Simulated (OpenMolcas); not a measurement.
# A workflow on Si2H5OF (SMILES O[SiH](F)[SiH3]), part 3 of 3

OpenMolcas 26.06. The steps go on from the part before.

## 6. The energy along one coordinate at MC-PDFT[tPBE](2,2)/ANO-R1 (sfX2C, RICD fitting) (run 5)

step5.inp reads:

```
* FH5OSi2 MC-PDFT
>>> COPY $CurrDir/step2.RasOrb $Project.RasOrb
>>> ForEach K in (1, 2, 3, 4, 5, 6, 7, 8, 9)

&GATEWAY
 Coord=$CurrDir/point$K.xyz
 Basis=ANO-R1
 Group=NoSym
 RICD

&SEWARD

&RASSCF
 FileOrb=$Project.RasOrb
 Spin=1
 Nactel=2 0 0
 Inactive=24
 Ras2=2
 OrbListing=Nothing
 OrbAppear=Compact

&MCPDFT
 KSDFT=T:PBE
>>> EndDo
```

Launch:

```
$ export MOLCAS_MEM=1860
$ pymolcas step5.inp > step5.log
```

The log of the run:

```text
--- Start Module: gateway ---

                                              &GATEWAY

                       available to each process: 1.9 GB of memory, 1 thread

++    Symmetry information:
      ---------------------

                    Character Table for C1

                             E
                    a        1  x, y, xy, Rz, z, xz, Ry, yz, Rx, I
--

++    Basis set information:
      ----------------------

      Basis set label: O.ANO-R...3S2P1D.

      Electronic valence basis set:
      ------------------
      Associated Effective Charge   8.000000 au
      Associated Actual Charge      8.000000 au
      Nuclear Model: Finite nucleus - Gaussian distribution
        Gaussian exponent, Xi/bohr**(-2):  5.86314E+08

      Shell  nPrim  nBasis  Cartesian Spherical Contaminant
         s      13       3        X
         p       8       2        X
         d       4       1                 X

      Basis set label: SI.ANO-R...4S3P1D.

      Electronic valence basis set:
      ------------------
      Associated Effective Charge  14.000000 au
      Associated Actual Charge     14.000000 au
      Nuclear Model: Finite nucleus - Gaussian distribution
        Gaussian exponent, Xi/bohr**(-2):  4.34677E+08

      Shell  nPrim  nBasis  Cartesian Spherical Contaminant
         s      16       4        X
         p      11       3        X
         d       7       1                 X

      Basis set label: F.ANO-R...3S2P1D.

      Electronic valence basis set:
      ------------------
      Associated Effective Charge   9.000000 au
      Associated Actual Charge      9.000000 au
      Nuclear Model: Finite nucleus - Gaussian distribution
        Gaussian exponent, Xi/bohr**(-2):  5.35469E+08

      Shell  nPrim  nBasis  Cartesian Spherical Contaminant
         s      13       3        X
         p       8       2        X
         d       4       1                 X

      Basis set label: SI.ANO-R...4S3P1D.

      Electronic valence basis set:
      ------------------
      Associated Effective Charge  14.000000 au
      Associated Actual Charge     14.000000 au
      Nuclear Model: Finite nucleus - Gaussian distribution
        Gaussian exponent, Xi/bohr**(-2):  4.34677E+08

      Shell  nPrim  nBasis  Cartesian Spherical Contaminant
         s      16       4        X
         p      11       3        X
         d       7       1                 X

      Basis set label: H.ANO-R...2S1P.

      Electronic valence basis set:
      ------------------
      Associated Effective Charge   1.000000 au
      Associated Actual Charge      1.000000 au
      Nuclear Model: Finite nucleus - Gaussian distribution
        Gaussian exponent, Xi/bohr**(-2):  2.12482E+09

      Shell  nPrim  nBasis  Cartesian Spherical Contaminant
         s       7       2        X
         p       4       1        X
--

++    Molecular structure info:
      -------------------------

                    ************************************************
                    **** Cartesian Coordinates / bohr, angstrom ****
                    ************************************************

     Center  Label                x              y              z                     x              y              z
        1      O1              -0.899343      -1.353817       3.220456             -0.475912      -0.716409       1.704192
        2      SI2             -1.728933      -0.503062       0.366214             -0.914912      -0.266209       0.193792
        3      F3              -3.513024       1.942999       0.482810             -1.859012       1.028191       0.255492
[... 5 lines of this table left out ...]
        9      H9               3.409799       2.494421      -0.430306              1.804388       1.319991      -0.227708

                    ***************************************
                    *    InterNuclear Distances / bohr    *
                    ***************************************

               1 O1            2 SI2           3 F3            4 SI4           5 H5            6 H6
    1 O1       0.000000
    2 SI2      3.091715        0.000000
    3 F3       5.019465        3.029817        0.000000
    4 SI4      6.085951        4.420080        6.129261        0.000000
[... 4 lines of this table left out ...]
    9 H9       6.834158        6.002160        7.004521        2.808337        8.624356        8.124825

               7 H7            8 H8            9 H9
    7 H7       0.000000
    8 H8       4.570664        0.000000
    9 H9       4.582076        4.585466        0.000000

                    *******************************************
                    *    InterNuclear Distances / angstrom    *
                    *******************************************

               1 O1            2 SI2           3 F3            4 SI4           5 H5            6 H6
    1 O1       0.000000
    2 SI2      1.636065        0.000000
    3 F3       2.656186        1.603310        0.000000
    4 SI4      3.220547        2.339006        3.243465        0.000000
[... 4 lines of this table left out ...]
    9 H9       3.616480        3.176206        3.706633        1.486108        4.563813        4.299472

               7 H7            8 H8            9 H9
    7 H7       0.000000
    8 H8       2.418691        0.000000
    9 H9       2.424730        2.426524        0.000000

[... 146 lines left out ...]
      Convergence after 12 iterations
[... 12 lines left out ...]
      conf/sym  11     Coeff  Weight
[... 14 lines left out ...]
      RASSCF energy for state  1                   -756.61221650
[... 42 lines left out ...]
      Dipole Moment (debye):
[... 112 lines left out ...]
      Wave function energy weight                0.00
[... 276 lines left out ...]
      Nuclear repulsion energy =  227.83635419
[... 89 lines left out ...]
      printout of CI-coefficients larger than  0.05 for root  1
[... 9 lines left out ...]
      *                                                    Final results                                                     *
[... 19 lines left out ...]
::    RASSCF root number  1 Total energy:   -756.62198825
[... 86 lines left out ...]
      Spin density orbitals for root   1 are written to the SPDORB.1 file
[... 117 lines left out ...]
      Total MCPDFT energy for state   1                                  -758.07378685
[... 293 lines left out ...]
      Convergence after  9 iterations
[... 12 lines left out ...]
      conf/sym  11     Coeff  Weight
[... 14 lines left out ...]
      RASSCF energy for state  1                   -756.61669938
[... 42 lines left out ...]
      Dipole Moment (debye):
[... 112 lines left out ...]
      Wave function energy weight                0.00
[... 276 lines left out ...]
      Nuclear repulsion energy =  226.22920410
[... 89 lines left out ...]
      printout of CI-coefficients larger than  0.05 for root  1
[... 9 lines left out ...]
      *                                                    Final results                                                     *
[... 19 lines left out ...]
::    RASSCF root number  1 Total energy:   -756.59624533
[... 85 lines left out ...]
      Spin density orbitals for root   1 are written to the SPDORB.1 file
[... 117 lines left out ...]
      Total MCPDFT energy for state   1                                  -758.04892252
[... 293 lines left out ...]
      Convergence after  9 iterations
[... 12 lines left out ...]
      conf/sym  11     Coeff  Weight
[... 14 lines left out ...]
      RASSCF energy for state  1                   -756.56332379
[... 42 lines left out ...]
      Dipole Moment (debye):
[... 111 lines left out ...]
      Wave function energy weight                0.00
[... 276 lines left out ...]
      Nuclear repulsion energy =  224.27947226
[... 89 lines left out ...]
      printout of CI-coefficients larger than  0.05 for root  1
[... 9 lines left out ...]
      *                                                    Final results                                                     *
[... 19 lines left out ...]
::    RASSCF root number  1 Total energy:   -756.52801861
[... 85 lines left out ...]
      Spin density orbitals for root   1 are written to the SPDORB.1 file
[... 117 lines left out ...]
      Total MCPDFT energy for state   1                                  -757.97881059
[... 293 lines left out ...]
      Convergence after 10 iterations
[... 12 lines left out ...]
      conf/sym  11     Coeff  Weight
[... 14 lines left out ...]
      RASSCF energy for state  1                   -756.50069001
[... 42 lines left out ...]
      Dipole Moment (debye):
[... 116 lines left out ...]
      Wave function energy weight                0.00
[... 276 lines left out ...]
      Nuclear repulsion energy =  222.43183499
[... 89 lines left out ...]
      printout of CI-coefficients larger than  0.05 for root  1
[... 9 lines left out ...]
      *                                                    Final results                                                     *
[... 19 lines left out ...]
::    RASSCF root number  1 Total energy:   -756.48523382
[... 91 lines left out ...]
      Spin density orbitals for root   1 are written to the SPDORB.1 file
[... 117 lines left out ...]
      Total MCPDFT energy for state   1                                  -757.92823757
[... 293 lines left out ...]
      Convergence after  9 iterations
[... 12 lines left out ...]
      conf/sym  11     Coeff  Weight
[... 14 lines left out ...]
      RASSCF energy for state  1                   -756.48029879
[... 42 lines left out ...]
      Dipole Moment (debye):
[... 34 lines left out ...]
      -------------------------------------------------------------------------------------
      Atom A       Atom B       Bond Order | Atom A       Atom B       Bond Order
        SI4          H7             0.798  |   SI4          H8             0.798
        SI4          H9             0.796  |
      -------------------------------------------------------------------------------------
      NBO located      4.782 electrons involved in    3 bonds.
      NBO located      0.999 non-bonded electrons on atom O1
      NBO located      0.903 non-bonded electrons on atom SI2
      NBO located      0.996 non-bonded electrons on atom SI2
      NBO located      1.000 non-bonded electrons on atom SI2
      NBO located      0.999 non-bonded electrons on atom SI2
      NBO located      0.998 non-bonded electrons on atom SI2
      NBO located      0.998 non-bonded electrons on atom SI2
      NBO located      1.000 non-bonded electrons on atom F3
      NBO located      1.004 non-bonded electrons on atom F3
      NBO located      0.975 non-bonded electrons on atom SI4
      NBO located      1.000 non-bonded electrons on atom SI4
      NBO located      0.999 non-bonded electrons on atom SI4
      NBO located      0.992 non-bonded electrons on atom SI4
      NBO located      0.992 non-bonded electrons on atom SI4
      The remaining    9.023 electrons are to be considered as diffuse
--

--

      Average orbitals are written to the RASORB file
      Natural orbitals for root   1 are written to the RASORB.1 file
      Spin density orbitals for root   1 are written to the SPDORB.1 file

--- Stop Module: rasscf /rc=_RC_ALL_IS_WELL_ ---
--- Module rasscf spent 3 seconds ---

--- Start Module: mcpdft ---

                                              &MCPDFT

                       available to each process: 1.9 GB of memory, 1 thread

 ###############################################################################
 ###    WARNING: Deprecation warning: KSDF should be replaced                ###
 ###    with FUNC keyword                                                    ###
 ###############################################################################

++    Wave function specifications:
      -----------------------------

      Number of closed shell electrons          48
      Number of electrons in active shells       2
      Max number of holes in RAS1 space          0
      Max nr of electrons in RAS3 space          0
      Number of inactive orbitals               24
      Number of active orbitals                  2
      Number of secondary orbitals              63
      Spin quantum number                      0.0
      State symmetry                             1
      Number of CSFs                             3
      Number of RASSCF root(s) available         1
--

++    Orbital specifications:
      -----------------------

      Symmetry species                           1
                                                 a
      Frozen orbitals                            0
      Inactive orbitals                         24
      Active orbitals                            2
      RAS1 orbitals                              0
      RAS2 orbitals                              2
      RAS3 orbitals                              0
      Secondary orbitals                        63
      Deleted orbitals                           0
      Number of basis functions                 89
--

++    MCPDFT specifications:
      ----------------------

      Cholesky decomposition                     On
      Type of calculation                        MC-PDFT
      On-Top Functional                          T:PBE
      Exchange scaling factor                    1.00
      Correlation scaling factor                 1.00
      Wave function energy weight                0.00
--

      Numerical integration parameters
      --------------------------------
      Radial quadrature type:                         MHL
      Size of radial grid:                            75
      Lebedev angular grid:                           29
      Angular grid pruned with the crowding factor:  3.00E+00
                                 and fading factor:  6.00E+00
      Screening threshold for integral computation:   1.00E-11
      Radial quadrature accuracy:                     1.00E-25
      Maximum batch size:                             128
      AO values are stored on disk

++    DFT functional specifications:
      ------------------------------
      Using Libxc version: 6.2.2
      Please cite the following reference:
      S. Lehtola, C. Steigemann, M. J.T. Oliveira, and M. A.L. Marques.,  SoftwareX 7, 1–5 (2018) doi:10.1016/j.softx.2017.11.002

      * Perdew, Burke & Ernzerhof
        - J. P. Perdew, K. Burke, and M. Ernzerhof.,  Phys. Rev. Lett. 77, 3865 (1996) doi:10.1103/PhysRevLett.77.3865
        - J. P. Perdew, K. Burke, and M. Ernzerhof.,  Phys. Rev. Lett. 78, 1396 (1997) doi:10.1103/PhysRevLett.78.1396
      * Perdew, Burke & Ernzerhof
        - J. P. Perdew, K. Burke, and M. Ernzerhof.,  Phys. Rev. Lett. 77, 3865 (1996) doi:10.1103/PhysRevLett.77.3865
        - J. P. Perdew, K. Burke, and M. Ernzerhof.,  Phys. Rev. Lett. 78, 1396 (1997) doi:10.1103/PhysRevLett.78.1396
--
   File JOBOLD not found -- use JOBIPH.
      The MO-coefficients are taken from the file:
      JOBIPH
 Reference MC-SCF energies taken from JOBIPH

++    MC-PDFT RESULTS, STATE 0001
      ---------------------------

      MCSCF reference energy                                             -756.48029879

      Integrated total density:                                                 50.000
      Integrated alpha density before functional transformation:                25.000
      Integrated  beta density before functional transformation:                25.000
      Integrated alpha density  after functional transformation:                25.977
      Integrated  beta density  after functional transformation:                24.023
      Integrated alpha tau     before functional transformation:                 0.000
      Integrated  beta tau     before functional transformation:                 0.000
      Integrated alpha tau      after functional transformation:                 0.000
      Integrated  beta tau      after functional transformation:                 0.000
      NOTE:
      Densities after transformation are intermediate quantities
      and should not be interpreted as real spin densities

      Exchange energy scaling factor                                          1.000000
      Correlation energy scaling factor                                       1.000000

      Integrated alpha exchange energy                                      -30.758976
      Integrated beta  exchange energy                                      -30.068546
      Integrated  correlation   energy                                       -1.742167

      Nuclear Repulsion energy                                            221.41848447
      CASSCF contribution energy                                         -695.35293593
      On-top energy                                                       -62.56968844

      Total MCPDFT energy for state   1                                  -757.92262437
--

::    MCPDFT root number  1 Total energy:   -757.92262437

--- Stop Module: mcpdft /rc=_RC_ALL_IS_WELL_ ---
--- Module mcpdft spent 1 second ---

>>> END FOREACH

.##################.
.# Happy landing! #.
.##################.

    Timing: Wall=103.51 User=96.05 System=6.55
```

Run time: 1.7 min. Hardware: 1 thread of Intel Xeon Platinum 8259CL at 2.50GHz (Skylake/Cascade Lake), shared host; peak memory 0.088 GiB.

The scan, from its lowest point:

```csv
H6–Si2 (Å),energy (kJ/mol)
1.339,26.0
1.488,0.0
1.637,12.9
1.860,65.3
2.158,152.0
2.530,249.4
2.976,331.2
3.571,382.1
4.464,396.9
```

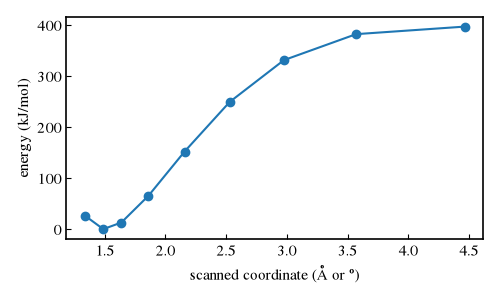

Energy along the scan.

## 7. Summary of results

This closing draws on all 3 parts.

```
                                                   quantity          value
                             run 1, HF/ANO-R0: total energy  -755.66864 Eh
                            run 1, HF/ANO-R0: dipole moment         2.73 D
                              run 1, HF/ANO-R0: HOMO energy      -11.74 eV
                              run 1, HF/ANO-R0: LUMO energy        2.73 eV
                            run 1, HF/ANO-R0: HOMO–LUMO gap       14.47 eV
                    run 2, CASSCF(2,2)/ANO-R1: total energy  -756.62199 Eh
  run 2, CASSCF(2,2)/ANO-R1: dipole moment (CASSCF density)         1.71 D
       run 3, CASPT2(2,2)/ANO-R1: lowest energy of the scan  -757.18865 Eh
    run 4, SC-NEVPT2(2,2)/ANO-R1: lowest energy of the scan  -757.18241 Eh
run 5, MC-PDFT[tPBE](2,2)/ANO-R1: lowest energy of the scan  -758.07379 Eh
```

In words: Mulliken charges (run 1, HF/ANO-R0) run from -0.57 on O1 to +0.87 on Si2; they depend strongly on the basis. Mulliken charges (run 2, CASSCF(2,2)/ANO-R1) run from -0.50 on O1 to +0.61 on Si2; they depend strongly on the basis.
